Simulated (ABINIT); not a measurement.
# Al (Aluminum) (Fm-3m) in ABINIT: further runs

One crystal, Al (Aluminum), is run at these levels: PBEsol, PBE; tasks: elastic constants, phonon dispersion.

Everything below comes from runs of ABINIT 10.8.3 (patched build). Logs are shortened: lines on timing, memory, paths and dates and some standing lists are left out, and cuts for length are marked. The log counts tension as positive stress, the text compression.

## 1. The structure

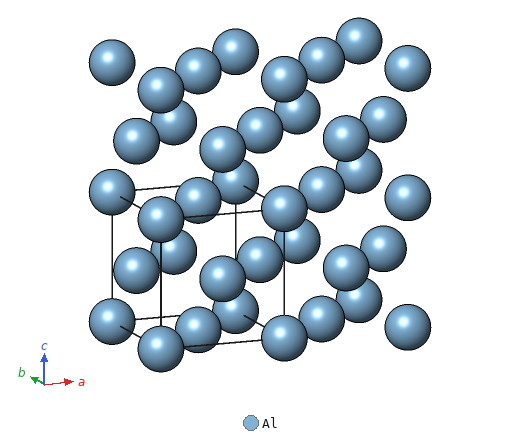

The structure, seen slightly off an axis (aluminium light blue).

## 2. Elastic constants, PBEsol (cell relaxed at zero pressure by an earlier run)

File run.abi:

```
# Datasets
ndtset 2

# Pseudopotentials
pp_dirpath "./"
pseudos "Al.upf"

# Structure
acell 2.8395245293 2.8395245293 2.8395245293 Angstrom
rprim
     0.0000000000     0.7071067812     0.7071067812
     0.7071067812     0.0000000000     0.7071067812
     0.7071067812     0.7071067812     0.0000000000
ntypat 1
znucl 13
natom 1
typat 1
chkprim 0
chksymtnons 0
tolsym 1.0e-6
xred
            0.0            0.0            0.0

# Plane-wave basis
ecut 20.0
ecutsm 0.5

# k points
ngkpt 20 20 20
nshiftk 1
shiftk 0.0 0.0 0.0

# Exchange and correlation
ixc -116133

# Bands and occupations
nband 10
occopt 3
tsmear 0.1 eV

# SCF cycle
nstep 80

# Output
prteig 0
prtebands 0
prtwf 0
prtden 0
prtpot 0

# Dataset 1: ground state
kptopt1 1
tolvrs1 1.0e-15
prtwf1 1
tolwfr1 1.0e-14
nbdbuf1 4
nline1 6

# Dataset 2: response at q = 0 to atomic displacements, strain
rfphon2 1
rfstrs2 3
rfatpol2 1 1
rfdir2 1 1 1
getwfk2 1
kptopt2 2
nqpt2 1
qpt2 0.0 0.0 0.0
tolvrs2 1.0e-8
```

File mrgddb.in:

```
merged_DDB
Al
2
runo_DS1_DDB
runo_DS2_DDB
```

File anaddb.abi:

```
ddb_filepath "merged_DDB"
output_file "anaddb.abo"
outdata_prefix "ana"
asr 2
chneut 0
dipdip 0
dieflag 0
enunit 0
elaflag 3
instrflag 1
eivec 1
nph1l 1
qph1l 0.0 0.0 0.0 1.0
```

Potentials or basis: PseudoDojo NC SR PBEsol v0.4.1 standard.

Command:

```
> mpirun --bind-to none -np 4 abinit run.abi > log 2>&1
> mrgddb < mrgddb.in > mrgddb.log 2>&1
> anaddb anaddb.abi > anaddb.log 2>&1
```

run.abo:

```text
.Version 10.8.3 of ABINIT
 DATASET    1 : space group Fm -3 m (#225); Bravais cF (face-center cubic)
================================================================================
 Values of the parameters that define the memory need for DATASET  1.
     intxc =       0    ionmov =       0      iscf =       7    lmnmax =       6
     lnmax =       6     mgfft =      24  mpssoang =       3    mqgrid =    3001
     natom =       1  nloc_mem =       1    nspden =       1   nspinor =       1
    nsppol =       1      nsym =      48    n1xccc =    2501    ntypat =       1
    occopt =       3   xclevel =       2
       mpw =         486          nfft =       13824          nkpt =         256
================================================================================
================================================================================

 DATASET    2 : space group Fm -3 m (#225); Bravais cF (face-center cubic)
================================================================================
 Values of the parameters that define the memory need for DATASET  2 (RF).
     intxc =       0      iscf =       7    lmnmax =       6     lnmax =       6
     mgfft =      24  mpssoang =       3    mqgrid =    3001     natom =       1
  nloc_mem =       1    nspden =       1   nspinor =       1    nsppol =       1
      nsym =      48    n1xccc =    2501    ntypat =       1    occopt =       3
   xclevel =       2
      nfft =       13824          nkpt =        4004
================================================================================
================================================================================

--------------------------------------------------------------------------------
------------- Echo of variables that govern the present computation ------------
--------------------------------------------------------------------------------
 -outvars: echo values of preprocessed input variables --------
            acell      5.3659236882E+00  5.3659236882E+00  5.3659236882E+00 Bohr
              amu      2.69815390E+01
          chkprim           0
      chksymtnons           0
             ecut      2.00000000E+01 Hartree
           ecutsm      5.00000000E-01 Hartree
           getwfk1          0
           getwfk2          1
                       outvar_i_n : Printing only first  50 k-points.
              ixc     -116133
           jdtset        1    2
                       outvar_i_n : Printing only first  50 k-points.
           kptopt1          1
           kptopt2          2
         kptrlatt       20    0    0      0   20    0      0    0   20
          kptrlen      1.07318474E+02
            natom           1
            nband1         10
            nband2         10
           nbdbuf1          4
           nbdbuf2          2
           ndtset           2
            ngfft          24      24      24
             nkpt1        256
             nkpt2       4004
            nline1          6
            nline2          4
             nqpt1          0
             nqpt2          1
            nstep          80
             nsym          48
           ntypat           1
                       prtocc : prtvol=0, do not print more k-points.
                       prtocc : prtvol=0, do not print more k-points.
           occopt           3
        optdriver1          0
        optdriver2          1
           prtden           0
        prtebands           0
           prteig           0
            prtwf1          1
            prtwf2          0
           rfphon1          0
           rfphon2          1
           rfstrs1          0
           rfstrs2          3
            rprim      0.0000000000E+00  7.0710678120E-01  7.0710678120E-01
                       7.0710678120E-01  0.0000000000E+00  7.0710678120E-01
                       7.0710678120E-01  7.0710678120E-01  0.0000000000E+00
          spgroup         225
           tolsym      1.00000000E-06
           tolvrs1     1.00000000E-15
           tolvrs2     1.00000000E-08
           tolwfr1     1.00000000E-14
           tolwfr2     0.00000000E+00
           tsmear      3.67493222E-03 Hartree
            typat      1
                       outvars : Printing only first  50 k-points.
            znucl       13.00000

[... 117 lines left out ...]
 length scales=  5.365923688174  5.365923688174  5.365923688174 bohr
              =  2.839524529300  2.839524529300  2.839524529300 angstroms
 Fermi (or HOMO) energy (hartree) =   0.29144   Average Vxc (hartree)=  -0.36710
 Eigenvalues (hartree) for nkpt= 256  k points:
 kpt#   1, nband= 10, wtk=  0.00013, kpt=  0.0000  0.0000  0.0000 (reduced coord)
  -0.12365    0.75752    0.75752    0.75752    0.81576    0.81576    0.81576    0.90178
   1.00878    1.00878
      occupation numbers for kpt#   1
   2.00000    0.00000    0.00000    0.00000    0.00000    0.00000    0.00000    0.00000
   0.00000    0.00000
 prteigrs : prtvol=0 or 1, do not print more k-points.

--- !EnergyTerms
iteration_state     : {dtset: 1, }
comment             : Components of total free energy in Hartree
kinetic             :  8.65591367657963E-01
hartree             :  3.68911525080282E-03
xc                  : -1.08757453650570E+00
Ewald energy        : -2.71881275859804E+00
psp_core            :  1.88127467415477E-02
local_psp           :  1.83254551130234E-01
non_local_psp       :  4.15192200750999E-01
internal            : -2.31984731357220E+00
'-kT*entropy'       : -4.96779890497805E-04
total_energy        : -2.32034409346269E+00
total_energy_eV     : -6.31397793507940E+01
band_energy         :  3.77493684722439E-01
...

 Cartesian components of stress tensor (hartree/bohr^3)
  sigma(1 1)=  5.31824047E-06  sigma(3 2)=  0.00000000E+00
  sigma(2 2)=  5.31824047E-06  sigma(3 1)=  0.00000000E+00
  sigma(3 3)=  5.31824047E-06  sigma(2 1)=  0.00000000E+00

-Cartesian components of stress tensor (GPa)         [Pressure= -1.5647E-01 GPa]
- sigma(1 1)=  1.56468037E-01  sigma(3 2)=  0.00000000E+00
- sigma(2 2)=  1.56468037E-01  sigma(3 1)=  0.00000000E+00
- sigma(3 3)=  1.56468037E-01  sigma(2 1)=  0.00000000E+00

================================================================================
== DATASET  2 ==================================================================

--- !DatasetInfo
iteration_state: {dtset: 2, }
dimensions: {natom: 1, nkpt: 4004, mband: 10, nsppol: 1, nspinor: 1, nspden: 1, mpw: 486, }
cutoff_energies: {ecut:  20.0, pawecutdg:  -1.0, }
electrons: {nelect:   3.00000000E+00, charge:   0.00000000E+00, occopt:   3.00000000E+00, tsmear:   3.67493222E-03, }
meta: {optdriver: 1, rfphon: 1, rfstrs: 3, }
...

 mkfilename : getwfk/=0, take file _WFK from output of DATASET   1.

 Real(R)+Recip(G) space primitive vectors, cartesian coordinates (Bohr,Bohr^-1):
 R(1)=  0.0000000  3.7942810  3.7942810  G(1)= -0.1317773  0.1317773  0.1317773
 R(2)=  3.7942810  0.0000000  3.7942810  G(2)=  0.1317773 -0.1317773  0.1317773
 R(3)=  3.7942810  3.7942810  0.0000000  G(3)=  0.1317773  0.1317773 -0.1317773
 Unit cell volume ucvol=  1.0924925E+02 bohr^3
 Angles (23,13,12)=  6.00000000E+01  6.00000000E+01  6.00000000E+01 degrees
 setup1 : take into account q-point for computing boxcut.

 getcut: wavevector=  0.0000  0.0000  0.0000  ngfft=  24  24  24
         ecut(hartree)=     20.000   => boxcut(ratio)=   2.22171

 getcut : COMMENT -
  Note that boxcut > 2.2 ; recall that boxcut=Gcut(box)/Gcut(sphere) = 2
  is sufficient for exact treatment of convolution.
  Such a large boxcut is a waste : you could raise ecut
  e.g. ecut=   24.679892 Hartrees makes boxcut=2

--------------------------------------------------------------------------------

 symkchk : k-point set has full space-group symmetry.

 ==>  initialize data related to q vector <==

 The list of irreducible perturbations for this q vector is:
    1)    idir= 1    ipert=   1
    2)    idir= 1    ipert=   4
    3)    idir= 2    ipert=   4
    4)    idir= 3    ipert=   4
    5)    idir= 1    ipert=   5
    6)    idir= 2    ipert=   5
    7)    idir= 3    ipert=   5

================================================================================

 The perturbation idir=   2  ipert=   1 is
 symmetric of a previously calculated perturbation.
 So, its SCF calculation is not needed.

 The perturbation idir=   3  ipert=   1 is
 symmetric of a previously calculated perturbation.
 So, its SCF calculation is not needed.

--------------------------------------------------------------------------------
 Perturbation wavevector (in red.coord.)   0.000000  0.000000  0.000000
 Perturbation : displacement of atom   1   along direction   1
 Found     4 symmetries that leave the perturbation invariant.
 symkpt : the number of k-points, thanks to the symmetries,
 is reduced to  1166 .

--------------------------------------------------------------------------------
[... 265 lines left out ...]
 2DEtotal=    0.1435871203E+00 Ha. Also 2DEtotal=    0.390720459088E+01 eV
    (2DErelax=   -1.0146361030E+00 Ha. 2DEnonrelax=    1.1582232233E+00 Ha)
    (  non-var. 2DEtotal :    1.4358718439E-01 Ha)

================================================================================

 ---- first-order wavefunction calculations are completed ----

 ==> Compute Derivative Database <==

  Dynamical matrix, in cartesian coordinates,
   if specified in the inputs, asr has been imposed
     j1       j2             matrix element
  dir pert dir pert     real part    imaginary part

  Rigid-atom elastic tensor , in cartesian coordinates,
     j1       j2             matrix element
  dir pert dir pert     real part    imaginary part

   1    4   1    4         0.0034096634         0.0000000000
   1    4   2    4         0.0024622198         0.0000000000
   1    4   3    4         0.0024622198         0.0000000000
[... 11 lines left out ...]
   2    5   2    5         0.0013143082         0.0000000000

   3    5   3    5         0.0013143082         0.0000000000

  Internal strain coupling parameters, in cartesian coordinates,
   zero average net force deriv. has been imposed
     j1       j2             matrix element
  dir pert dir pert     real part    imaginary part

  Phonon wavevector (reduced coordinates) :  0.00000  0.00000  0.00000
 Phonon energies in Hartree :
   0.000000E+00  0.000000E+00  0.000000E+00
 Phonon frequencies in cm-1    :
   0.000000E+00  0.000000E+00  0.000000E+00

== END DATASET(S) ==============================================================
================================================================================

 -outvars: echo values of variables after computation  --------
            acell      5.3659236882E+00  5.3659236882E+00  5.3659236882E+00 Bohr
           etotal1    -2.3203440935E+00
           etotal2     1.4358712032E-01
            fcart1    -0.0000000000E+00 -0.0000000000E+00 -0.0000000000E+00
            fcart2     0.0000000000E+00  0.0000000000E+00  0.0000000000E+00
            rprim      0.0000000000E+00  7.0710678120E-01  7.0710678120E-01
                       7.0710678120E-01  0.0000000000E+00  7.0710678120E-01
                       7.0710678120E-01  7.0710678120E-01  0.0000000000E+00
           strten1     5.3182404748E-06  5.3182404748E-06  5.3182404748E-06
                       0.0000000000E+00  0.0000000000E+00  0.0000000000E+00
           strten2     0.0000000000E+00  0.0000000000E+00  0.0000000000E+00
                       0.0000000000E+00  0.0000000000E+00  0.0000000000E+00
 Calculation completed.
```

Wall time 1.9 min (4 MPI ranks of Arm Neoverse V2, shared host); peak memory 0.56 GiB.

Results:

| Item | Value |
| --- | --- |
| Free energy | -63.1398 eV |
| Pressure | -0.2 GPa |
| Band gap on the k mesh | none (metal or under the smearing width) |

Caveat: the mesh is coarse for a metal's response.

(Continued in part 2 of 2.)
